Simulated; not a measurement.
**Co3W: tests of the settings**

Aim, for Co3W: sweep the ratio of density to wavefunction cutoff, then make a cell with atoms moved and axes strained at random.

Method: DFT r2SCAN, scalar-relativistic, plane waves, PAW.

2 further runs of the same task are left out: 1 that didn't finish, 1 set aside as unsound or not needed. Runs told in other sessions of the task aren't counted.

### Step 1. Starting point

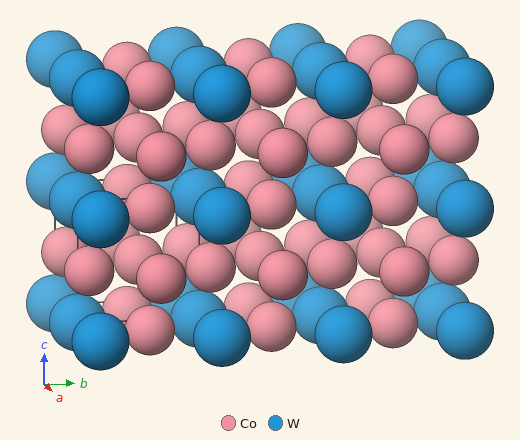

The starting structure, seen slightly off an axis (cobalt pink, tungsten blue). 2×3×2 cells are drawn. Atoms on the faces are drawn again on the opposite ones.

Structure file:

```xyz
4
Lattice="3.5669 0.0000 0.0000 0.0000 3.5669 0.0000 0.0000 0.0000 3.5669" Properties=species:S:1:pos:R:3 pbc="T T T"
Co    1.7834    1.7834    0.0000
Co    1.7834    0.0000    1.7834
Co    0.0000    1.7834    1.7834
W     0.0000    0.0000    0.0000
```

Source of the structure: the Materials Project (structure only). It is taken as it stands there.

### Step 2. The base run, which the others are set against

File input.yaml:

```yaml
crystal:
  lattice:
    - [3.5668730067, 0.0, 0.0]
    - [0.0, 3.5668730067, 0.0]
    - [0.0, 0.0, 3.5668730067]
  atoms:
    - { symbol: Co, position: [0.5, 0.5, 0.0], spin: -0.54 }
    - { symbol: Co, position: [0.5, 0.0, 0.5], spin: -0.54 }
    - { symbol: Co, position: [0.0, 0.5, 0.5], spin: -0.54 }
    - { symbol: W, position: [0.0, 0.0, 0.0], spin: 0.21 }
basis:
  ecutwfc: 500
kpoints:
  mp_grid: { grid: [12, 12, 12] }
hamiltonian:
  xc: r2scan
scf:
  occupations: { method: gaussian, width: 0.1 }
output:
  forces: true
  stress: true
  eigenvalues: true
  populations: true
magnetization:
  spin_polarized: true
```

It was run beforehand and gave: -6447.8457 eV/atom at zero smearing, pressure -0.55 GPa, largest force 0.000 eV/Å, no gap on the mesh, site moments Co -0.48 (×3), W +0.18 μB, in 18 SCF cycles and 45 s.

### Step 3. Ratio of density to wavefunction cutoff: 2

File input.yaml:

```yaml
crystal:
  lattice:
    - [3.5668730067, 0.0, 0.0]
    - [0.0, 3.5668730067, 0.0]
    - [0.0, 0.0, 3.5668730067]
  atoms:
    - { symbol: Co, position: [0.5, 0.5, 0.0], spin: -0.53 }
    - { symbol: Co, position: [0.5, 0.0, 0.5], spin: -0.53 }
    - { symbol: Co, position: [0.0, 0.5, 0.5], spin: -0.53 }
    - { symbol: W, position: [0.0, 0.0, 0.0], spin: 0.2 }
basis:
  ecutwfc: 500
  ecutrho_ratio: 2
kpoints:
  mp_grid: { grid: [12, 12, 12] }
hamiltonian:
  xc: r2scan
scf:
  occupations: { method: gaussian, width: 0.1 }
output:
  forces: true
  stress: true
  eigenvalues: true
  populations: true
magnetization:
  spin_polarized: true
```

Launch:

```bash
$ dft run input.yaml --threads 1 --pin off --max-ram 2560MiB --backend cpu --events-out ev --progress --plain --runs-dir out
```

The program printed (excerpt; [...] marks lines left out):

```text
Warning: basis.ecutrho_ratio = 2 (ecutrho = 1000 eV) is below the records' recommended 2000 eV
settings of this run that can trade accuracy for cost: basis.ecutrho_ratio < 4. Do not mix this run's numbers with those of runs without the same settings; the input reference describes each key
Warning: RAYON_NUM_THREADS=1 ignored (pool sized by the plan → 1); use --threads N
[...]
Pseudopotentials: kind: paw
Pseudopotential: Co, paw, valence charge 17, recommended cutoff 500 eV (meta_gga), Co.paw
Pseudopotential: W, paw, valence charge 14, recommended cutoff 500 eV (meta_gga), W.paw
Functional definition: r2SCAN
[...]
Crystal: 4 atoms, lattice volume = 45.380 Å³
Basis set: ecut = 500 eV, 1189 PW (Γ), exchange–correlation on 96×96×96 points (64 copies of the dense FFT grid, shifted against one another)
Bands: 41, of which v1, the nominal top of the filled ones, is band 33 counted from 1 (32 counted from 0)
Symmetry: 48 space group operations
Space group: Pm-3m (ITA 221), of the structure as read, at distance tolerance 3.6e-5 Å
Magnetic group: BNS 221.92 (UNI 1594), of the structure as read, at distance tolerance 3.6e-5 Å
k-points: 84 of 1728
[...]
Starting moments: Σ|m| = 1.79 μB on 4 of 4 sites
[...]
SCF iter   1: F=—  HF=-25788.980172 eV  |F-HF|=—  |Δ(HF+E_count)|=         —  Δρ=5.92e-2 (↑5.92e-2 ↓5.47e-2)  dr2=3.37e0  dr2_τ=3.19e-2  dr2_m=1.82e-2  M=-1.054 μB ∫|m|=1.662 μB  β_m=1.00  ethr=3.10e-3  ⟨swp⟩=5.5  Hψ=22088  notcnv=0
[...]
SCF converged after 19 iterations
Magnetization: -1.0274 μB (31.9863 up, 33.0137 down)
Absolute magnetization: 1.9578 μB (∫|ρ↑−ρ↓|, with the PAW one-centre terms)
Spin contamination: 0.1045 ħ² per cell (⟨S²⟩ above its minimum at these occupations)
Per-site moments (μB) at R_I (Å): [(-0.48208602906265924, 1.0403910374008882), (-0.48208602906265985, 1.0403910374008882), (-0.4820860290626597, 1.0403910374008882), (0.1794075630396764, 1.0403910374008882)]
Free energy (F): -25791.391496 eV
[...]
E sigma→0 (E₀):  -25791.388295 eV
Entropy (-TS):   -0.006402 eV (-1.601 meV/atom)
Fermi energy:    21.512188 eV
[...]
--- Forces (eV/Å), atoms counted from 1 ---
  atom   1  Co    -0.00000000    -0.00000000     0.00000000
  atom   2  Co    -0.00000000     0.00000000     0.00000000
  atom   3  Co    -0.00000000    -0.00000000     0.00000000
  atom   4  W      0.00000000    -0.00000000     0.00000000
[...]
--- Stress (GPa, compression-positive) ---
       -0.406372       0.000000       0.000000
        0.000000      -0.406372       0.000000
        0.000000       0.000000      -0.406372
  P = ⅓ Tr σ = -0.4064 GPa (-4.064 kbar)
--- Band table (eV; the first three rows and the last of 168) ---
[...]
--- Löwdin populations: 4 sites ---
  site symbol       q [e]    m [muB]
     0     Co     16.7620    -0.4819
     1     Co     16.7620    -0.4819
     2     Co     16.7620    -0.4819
     3      W     13.9251     0.3026
  spilling = 0.012135 (of n_electrons = 65.000000)
settings of this run that can trade accuracy for cost: basis.ecutrho_ratio < 4. Do not mix this run's numbers with those of runs without the same settings; the input reference describes each key
```

It took 52 s on 1 thread of Intel Xeon 6975P-C (Granite Rapids), shared host; peak memory 0.71 GiB.

Result: -6447.8471 eV/atom at zero smearing, pressure -0.41 GPa and no gap on the mesh. Site moments in spheres: Co -0.48 (×3), W +0.18 μB; cell moment -1.03 μB. The log warns that the cutoff lies under the recommended one; that the state wasn't tested for a lower one.

### Step 4. Ratio of density to wavefunction cutoff set to 3

Edit input.yaml of step 3 so:

```diff
@@ -12,3 +12,3 @@
   ecutwfc: 500
-  ecutrho_ratio: 2
+  ecutrho_ratio: 3
 kpoints:
```

Launch:

```bash
$ dft run input.yaml --threads 1 --pin off --max-ram 2560MiB --backend cpu --events-out ev --progress --plain --runs-dir out
```

The program printed:

```text
Warning: basis.ecutrho_ratio = 3 (ecutrho = 1500 eV) is below the records' recommended 2000 eV
settings of this run that can trade accuracy for cost: basis.ecutrho_ratio < 4. Do not mix this run's numbers with those of runs without the same settings; the input reference describes each key
Warning: RAYON_NUM_THREADS=1 ignored (pool sized by the plan → 1); use --threads N
Engine: dft, x86_64-unknown-linux-gnu
[... 4 set-up lines as earlier in the session ...]
  parameter k0 = 0.174
  parameter k1 = 0.065
  parameter a1 = 4.9479
  exchange = r2scan_x(k0 = k0, k1 = k1, a1 = a1)
  correlation = r2scan_c
Crystal: 4 atoms, lattice volume = 45.380 Å³
Basis set: ecut = 500 eV, 1189 PW (Γ), exchange–correlation on 120×120×120 points (64 copies of the dense FFT grid, shifted against one another)
Bands: 41, of which v1, the nominal top of the filled ones, is band 33 counted from 1 (32 counted from 0)
[... 2 set-up lines as earlier in the session ...]
Magnetic group: BNS 221.92 (UNI 1594), of the structure as read, at distance tolerance 3.6e-5 Å
k-points: 84 of 1728
Non-local potential: Co, projectors of the file, l = 0: 3, l = 1: 2, l = 2: 3, l = 3: 1
Non-local potential: W, projectors of the file, l = 0: 3, l = 1: 2, l = 2: 2, l = 3: 1
PAW form: soft (Blöchl's): semilocal exchange-correlation on the pseudo side does not see the compensation charge
PAW frozen core: Co, regenerated for the run's functional (the file was generated under x = pbe(κ = 0.804, μ = 0.2195149727645171), c = pbe(β = 0.06672455060314922))
PAW frozen core: W, regenerated for the run's functional (the file was generated under x = pbe(κ = 0.804, μ = 0.2195149727645171), c = pbe(β = 0.06672455060314922))
PAW one-centre angular grid: Co, 590 points (default); XC on 160 Gauss nodes
PAW one-centre angular grid: W, 590 points (default); XC on 160 Gauss nodes
Initial density: superposition of atomic densities (chi_scale 0.1, normalization cell)
Starting moments: Σ|m| = 1.79 μB on 4 of 4 sites
Initial wavefunctions: pseudopotential atomic-orbital guess
Functional: x = r2scan, c = r2scan; τ floored in thin density (d = 2e-4 eV/Å³)
SCF iter   1: F=—  HF=-25788.976337 eV  |F-HF|=—  |Δ(HF+E_count)|=         —  Δρ=5.93e-2 (↑5.93e-2 ↓5.47e-2)  dr2=3.37e0  dr2_τ=3.19e-2  dr2_m=1.83e-2  M=-1.054 μB ∫|m|=1.660 μB  β_m=1.00  ethr=3.10e-3  ⟨swp⟩=5.5  Hψ=22068  notcnv=0
Mixer restart at iter 1: flushing history
preconditioner: auto → Kerker (q_TF=auto, 2.897 Å⁻¹)  [metal: Δε(μ)=0.011 eV  Ē_g=6.497 eV  σ=0.100 eV  W_gap=0.06  n_scr=18 (ndim 8)  ℏωp=31.7 eV  f_vac=0.000  D(μ)=2.35/eV (n_scr^D=26)]
spin=Collinear: Kerker preconditioning applied to the charge; magnetization (m = ρ↑ − ρ↓) channel mixes plain (no charge-response kernel on spin).
SCF iter   2: F=—  HF=-25788.245204 eV  |F-HF|=—  |Δ(HF+E_count)|=   7.31e-1  Δρ=2.44e-2 (↑2.44e-2 ↓2.13e-2)  dr2=9.95e-1  dr2_τ=4.86e-3  dr2_m=6.58e-3  M=-1.021 μB ∫|m|=1.763 μB  β_m=1.00  ethr=3.10e-3  ⟨swp⟩=2.3  Hψ=11351  notcnv=0  defer=245  κ⁻¹=1.0e0(r=1)
SCF iter   3: F=—  HF=-25789.398282 eV  |F-HF|=—  |Δ(HF+E_count)|=    1.15e0  Δρ=2.03e-2 (↑2.03e-2 ↓2.00e-2)  dr2=9.52e-1  dr2_τ=3.11e-4  dr2_m=1.17e-3  M=-1.003 μB ∫|m|=1.803 μB  β_m=1.00  ethr=1.53e-3  ⟨swp⟩=2.1  Hψ=8141  notcnv=0  defer=248  κ⁻¹=9.7e-3(r=2)
SCF iter   4: F=—  HF=-25791.292858 eV  |F-HF|=—  |Δ(HF+E_count)|=    1.89e0  Δρ=1.24e-2 (↑1.18e-2 ↓1.24e-2)  dr2=4.96e-1  dr2_τ=6.78e-5  dr2_m=1.99e-4  M=-0.968 μB ∫|m|=1.847 μB  β_m=1.00  ethr=1.46e-3  ⟨swp⟩=3.1  Hψ=12105  notcnv=0  defer=247  κ⁻¹=4.6e-3(r=3)
SCF iter   5: F=—  HF=-25791.186394 eV  |F-HF|=—  |Δ(HF+E_count)|=   1.06e-1  Δρ=8.56e-3 (↑8.56e-3 ↓7.83e-3)  dr2=7.20e-2  dr2_τ=3.01e-4  dr2_m=7.40e-4  M=-0.968 μB ∫|m|=1.882 μB  β_m=1.00  ethr=7.62e-4  ⟨swp⟩=3.0  Hψ=13498  notcnv=0  defer=256  κ⁻¹=1.8e-3(r=4)
SCF iter   6: F=—  HF=-25791.363962 eV  |F-HF|=—  |Δ(HF+E_count)|=         —  Δρ=4.37e-3 (↑3.75e-3 ↓4.37e-3)  dr2=1.74e-2  dr2_τ=7.26e-5  dr2_m=2.23e-4  M=-1.006 μB ∫|m|=1.900 μB  β_m=1.00  ethr=1.11e-4  ⟨swp⟩=2.8  Hψ=13927  notcnv=0  defer=256
Mixer restart at iter 6: flushing history
SCF iter   7: F=—  HF=-25791.376051 eV  |F-HF|=—  |Δ(HF+E_count)|=   1.21e-2  Δρ=5.00e-3 (↑5.00e-3 ↓4.25e-3)  dr2=2.67e-2  dr2_τ=1.08e-5  dr2_m=8.23e-5  M=-1.013 μB ∫|m|=1.910 μB  β_m=1.00  ethr=2.67e-5  ⟨swp⟩=1.0  Hψ=6888  notcnv=0  defer=256  κ⁻¹=1.0e0(r=1)
SCF iter   8: F=—  HF=-25791.353163 eV  |F-HF|=—  |Δ(HF+E_count)|=   2.29e-2  Δρ=6.92e-3 (↑6.92e-3 ↓5.94e-3)  dr2=4.24e-2  dr2_τ=9.71e-5  dr2_m=1.68e-4  M=-1.002 μB ∫|m|=1.893 μB  β_m=1.00  ethr=2.67e-5  ⟨swp⟩=1.3  Hψ=7415  notcnv=0  defer=256  κ⁻¹=3.6e-1(r=2)
SCF iter   9: F=—  HF=-25791.385234 eV  |F-HF|=—  |Δ(HF+E_count)|=   3.21e-2  Δρ=2.02e-3 (↑2.02e-3 ↓1.62e-3)  dr2=6.00e-3  dr2_τ=1.06e-5  dr2_m=3.11e-5  M=-1.021 μB ∫|m|=1.928 μB  β_m=1.00  ethr=2.67e-5  ⟨swp⟩=2.0  Hψ=13517  notcnv=0  defer=256  κ⁻¹=2.5e-3(r=3)
SCF iter  10: F=—  HF=-25791.385254 eV  |F-HF|=—  |Δ(HF+E_count)|=   2.06e-5  Δρ=1.07e-3 (↑1.07e-3 ↓8.39e-4)  dr2=1.24e-3  dr2_τ=7.60e-6  dr2_m=9.33e-6  M=-1.022 μB ∫|m|=1.938 μB  β_m=1.00  ethr=9.23e-6  ⟨swp⟩=1.5  Hψ=8548  notcnv=0  defer=250  κ⁻¹=7.4e-4(r=4)
SCF iter  11: F=—  HF=-25791.385843 eV  |F-HF|=—  |Δ(HF+E_count)|=   5.89e-4  Δρ=1.39e-4 (↑1.35e-4 ↓1.39e-4)  dr2=2.07e-5  dr2_τ=3.43e-8  dr2_m=7.33e-7  M=-1.026 μB ∫|m|=1.949 μB  β_m=1.00  ethr=1.91e-6  ⟨swp⟩=2.2  Hψ=10164  notcnv=0  defer=250  κ⁻¹=1.2e-4(r=5)
SCF iter  12: F=—  HF=-25791.385879 eV  |F-HF|=—  |Δ(HF+E_count)|=   3.55e-5  Δρ=9.55e-5 (↑9.41e-5 ↓9.55e-5)  dr2=1.08e-5  dr2_τ=4.34e-8  dr2_m=2.32e-7  M=-1.026 μB ∫|m|=1.949 μB  β_m=1.00  ethr=3.18e-8  ⟨swp⟩=2.0  Hψ=9898  notcnv=0  defer=250  κ⁻¹=4.3e-5(r=6)
SCF iter  13: F=—  HF=-25791.385907 eV  |F-HF|=—  |Δ(HF+E_count)|=   2.87e-5  Δρ=1.05e-4 (↑1.05e-4 ↓8.82e-5)  dr2=1.04e-5  dr2_τ=1.22e-7  dr2_m=5.93e-8  M=-1.027 μB ∫|m|=1.951 μB  β_m=1.00  ethr=1.65e-8  ⟨swp⟩=2.4  Hψ=12514  notcnv=0  defer=250  κ⁻¹=1.2e-5(r=7)
SCF iter  14: F=—  HF=-25791.385906 eV  |F-HF|=—  |Δ(HF+E_count)|=   1.27e-6  Δρ=2.49e-5 (↑2.49e-5 ↓2.46e-5)  dr2=3.72e-7  dr2_τ=2.92e-9  dr2_m=2.27e-8  M=-1.028 μB ∫|m|=1.952 μB  β_m=1.00  ethr=1.60e-8  ⟨swp⟩=2.0  Hψ=9215  notcnv=0  defer=250  κ⁻¹=2.3e-6(r=8)
SCF iter  15: F=—  HF=-25791.385909 eV  |F-HF|=—  |Δ(HF+E_count)|=   2.55e-6  Δρ=1.54e-5 (↑1.32e-5 ↓1.54e-5)  dr2=1.20e-7  dr2_τ=9.26e-9  dr2_m=4.50e-9  M=-1.028 μB ∫|m|=1.953 μB  β_m=1.00  ethr=5.73e-10  ⟨swp⟩=2.0  Hψ=12371  notcnv=0  defer=250  κ⁻¹=3.6e-7(r=8)
SCF iter  16: F=—  HF=-25791.385909 eV  |F-HF|=—  |Δ(HF+E_count)|=   6.22e-7  Δρ=6.01e-6 (↑6.01e-6 ↓6.00e-6)  dr2=3.70e-8  dr2_τ=1.44e-9  dr2_m=7.93e-10  M=-1.027 μB ∫|m|=1.953 μB  β_m=1.00  ethr=1.84e-10  ⟨swp⟩=2.0  Hψ=12351  notcnv=0  defer=250  κ⁻¹=1.5e-7(r=8)
SCF iter  17: F=—  HF=-25791.385909 eV  |F-HF|=—  |Δ(HF+E_count)|=   8.82e-8  Δρ=4.29e-6 (↑3.51e-6 ↓4.29e-6)  dr2=1.00e-8  dr2_τ=5.91e-10  dr2_m=1.42e-9  M=-1.027 μB ∫|m|=1.953 μB  β_m=1.00  ethr=5.69e-11  ⟨swp⟩=2.0  Hψ=12341  notcnv=0  defer=250  κ⁻¹=8.5e-7(r=8)
SCF iter  18: F=—  HF=-25791.385909 eV  |F-HF|=—  |Δ(HF+E_count)|=   4.07e-8  Δρ=2.15e-6 (↑2.06e-6 ↓2.15e-6)  dr2=3.17e-9  dr2_τ=2.69e-10  dr2_m=3.75e-10  M=-1.027 μB ∫|m|=1.953 μB  β_m=1.00  ethr=1.55e-11  ⟨swp⟩=2.3  Hψ=12254  notcnv=0  defer=250  κ⁻¹=1.2e-6(r=8)
SCF iter  19: F=-25791.385909 eV  HF=-25791.385909 eV  |F-HF|=1.83e-9  |Δ(HF+E_count)|=   1.08e-8  Δρ=5.30e-6 (↑5.30e-6 ↓1.43e-6)  dr2=1.33e-8  dr2_τ=1.81e-10  dr2_m=1.98e-9  M=-1.028 μB ∫|m|=1.953 μB  ethr=4.87e-12  ⟨swp⟩=7.7  Hψ=23101  notcnv=0
SCF 1 converged in 19 iterations: F = -25791.385909 eV  dr2 = 1.33e-8
this state was not tested for a lower state beside it, because the mixer in use, unlike msr1, does not test its closes by its own steps (another_mixer; see scf.mixing.algorithm and scf.lower_state_search)
SCF converged after 19 iterations
Magnetization: -1.0275 μB (31.9862 up, 33.0138 down)
Absolute magnetization: 1.9536 μB (∫|ρ↑−ρ↓|, with the PAW one-centre terms)
Spin contamination: 0.1046 ħ² per cell (⟨S²⟩ above its minimum at these occupations)
Per-site moments (μB) at R_I (Å): [(-0.48209099045579207, 1.0403910374008882), (-0.4820909904557919, 1.0403910374008882), (-0.4820909904557921, 1.0403910374008882), (0.17925329369571508, 1.0403910374008882)]
Free energy (F): -25791.385909 eV
Harris-Foulkes:  -25791.385909 eV  (|F-HF|=1.83e-9)
Internal energy: -25791.379507 eV  (E = F + TS)
E sigma→0 (E₀):  -25791.382708 eV
Entropy (-TS):   -0.006402 eV (-1.601 meV/atom)
Fermi energy:    21.512062 eV
--- Per-component energies (eV) ---
  E_band       = -777.859177
  E_kinetic    = 1824.363885
  E_local      = -9156.170734  (includes V_loc(G=0)·N_el)
  E_nonlocal   = 1366.856344
  E_hartree    = 3870.648055
  E_xc         = -725.399473
  E_vxc        = -955.164550  (∫ρ·V_xc dr)
  E_paw        = -13164.250426  (= ΣΔE_a)
  E_vpaw       = -1657.130435  (= ΣTr[D̂ρ^β])
  E_aug_tail   = 0.001651  (compensation charges beyond the density's cutoff)
  E_vtau       = 58.078060  (kinetic-family band-sum trace: ∫τ·v_τ [+ j·A + Jᵃ·Aᵃ] dr)
  E_ewald      = -9805.955241
  E_core_change = -1.473567  (= ΣΔE_core)
  E_smearing   = -0.006402  (= −TS)
  E_closure    = -0.000000  (closes the sum)
  Σ components = -25791.385909   (vs F -25791.385909, Δ=0.00e0)
--- Forces (eV/Å), atoms counted from 1 ---
  atom   1  Co    -0.00000000     0.00000000     0.00000000
  atom   2  Co    -0.00000000     0.00000000     0.00000000
  atom   3  Co    -0.00000000     0.00000000     0.00000000
  atom   4  W      0.00000000     0.00000000    -0.00000000
  max |Σ_I F_I| component: 4.33e-26 eV/Å
--- Stress (GPa, compression-positive) ---
       -0.546678      -0.000000      -0.000000
       -0.000000      -0.546678       0.000000
        0.000000       0.000000      -0.546678
  P = ⅓ Tr σ = -0.5467 GPa (-5.467 kbar)
--- Band table (eV; the first three rows and the last of 168) ---
  k-point 0 ↑: bands = ["-76.7807", "-76.7332", "-76.7332", "-55.0802", "-38.7313", "-38.7313", "-38.7313", "-38.6595", "-38.6595", "-38.6595", "-38.3951", "-38.3951", "-38.3951", "-18.6754", "-18.6754", "-18.6754", "11.1579", "15.1096", "15.1096", "16.6677", "16.6677", "16.6677", "16.6971", "19.7949", "19.7949", "19.7949", "20.8756", "20.8756", "21.6950", "22.4420", "22.4420", "22.4420", "23.4558", "23.4558", "23.9339", "23.9339", "23.9339", "24.7727", "24.7727", "24.7727", "32.2427"]
  k-point 1 ↑: bands = ["-76.7799", "-76.7339", "-76.7332", "-55.0802", "-38.7296", "-38.7296", "-38.7290", "-38.6601", "-38.6601", "-38.6597", "-38.3974", "-38.3961", "-38.3961", "-18.6814", "-18.6758", "-18.6758", "11.2675", "15.1726", "15.1798", "16.7079", "16.7185", "16.7185", "16.7318", "19.7438", "19.8273", "19.8273", "20.8341", "20.8828", "21.6523", "22.1480", "22.1480", "22.4421", "23.0431", "23.3944", "23.5930", "23.5930", "23.9707", "24.7585", "25.3603", "25.3603", "32.4532"]
  k-point 2 ↑: bands = ["-76.7778", "-76.7359", "-76.7331", "-55.0801", "-38.7249", "-38.7249", "-38.7228", "-38.6620", "-38.6620", "-38.6603", "-38.4038", "-38.3988", "-38.3988", "-18.6977", "-18.6767", "-18.6767", "11.5886", "15.3535", "15.3639", "16.8253", "16.8339", "16.8701", "16.8701", "19.5958", "19.9223", "19.9223", "20.7131", "20.8997", "21.4738", "21.4738", "21.5227", "22.1924", "22.4426", "23.1498", "23.1498", "23.2314", "23.8546", "24.7209", "26.3657", "26.3657", "32.8124"]
  k-point 83 ↓: bands = ["-77.5660", "-77.5660", "-77.5660", "-54.9571", "-39.5494", "-39.4945", "-39.4945", "-39.4945", "-39.3179", "-39.3179", "-39.3179", "-39.3019", "-39.3019", "-18.5693", "-18.5693", "-18.5693", "15.2916", "15.2916", "15.2916", "16.1907", "18.8525", "18.8525", "18.8525", "19.1121", "19.1121", "19.1949", "19.1949", "19.1949", "20.7412", "21.0091", "21.0091", "21.0091", "21.4534", "21.4534", "21.4534", "22.7113", "22.7113", "22.7113", "24.1851", "24.1851", "29.1502"]
--- Löwdin populations: 4 sites ---
  site symbol       q [e]    m [muB]
     0     Co     16.7620    -0.4819
     1     Co     16.7620    -0.4819
     2     Co     16.7620    -0.4819
     3      W     13.9252     0.3025
  spilling = 0.012136 (of n_electrons = 65.000000)
settings of this run that can trade accuracy for cost: basis.ecutrho_ratio < 4. Do not mix this run's numbers with those of runs without the same settings; the input reference describes each key
```

Wall time 59 s (1 thread of Intel Xeon 6975P-C (Granite Rapids), shared host); peak memory 0.76 GiB.

Result: -6447.8457 eV/atom at zero smearing, pressure -0.55 GPa and no gap on the mesh. Site moments in spheres: Co -0.48 (×3), W +0.18 μB; cell moment -1.03 μB. The log warns that the cutoff lies under the recommended one; that the state wasn't tested for a lower one.

(Part 1 of 2 ends here.)
